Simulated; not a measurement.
# How the magnetic order of ZrFe₂ melts

ZrFe₂, cubic, space group Fd3̄m (No. 227), with a = 7.087 Å. Classical Heisenberg spins (384 of them), simulated by Monte Carlo with exchange couplings computed with PBEsol.

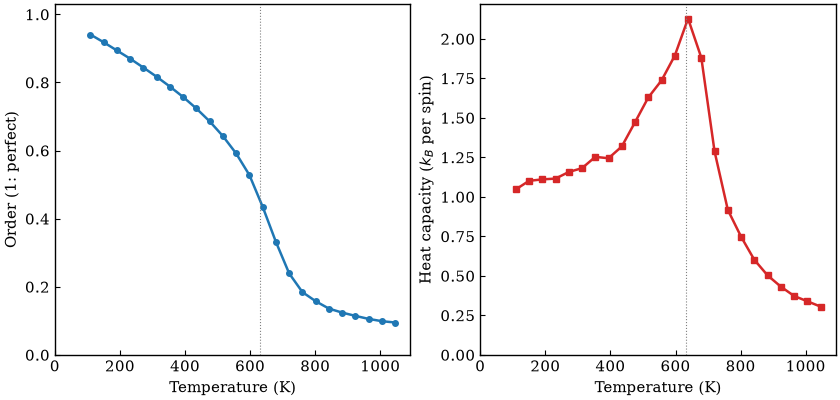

The heat capacity peaks near 631 K, where the ferrimagnetic order breaks down; the grid of temperatures makes this uncertain by some 41 K. Mean-field theory with the same couplings puts the transition at 924 K, about 50 % higher, because it leaves out the fluctuations of neighbouring spins. Couplings and temperature belong to the order that was computed; the real material may order differently. Above the peak a little order remains because the simulated piece of crystal is finite, and the scatter of the points is statistical. Towards low temperature the heat capacity tends to one k_B per spin, not to zero: the spins are classical vectors.

Run time: 16 min on 4 threads of Arm Neoverse V2, shared host (SCF, exchange couplings and bands, from a saved state, PBEsol, spin-polarised, ZrFe2, 6 atoms, k-mesh 8×8×8, cutoff 420 eV). The earlier runs whose files it reads are not counted.
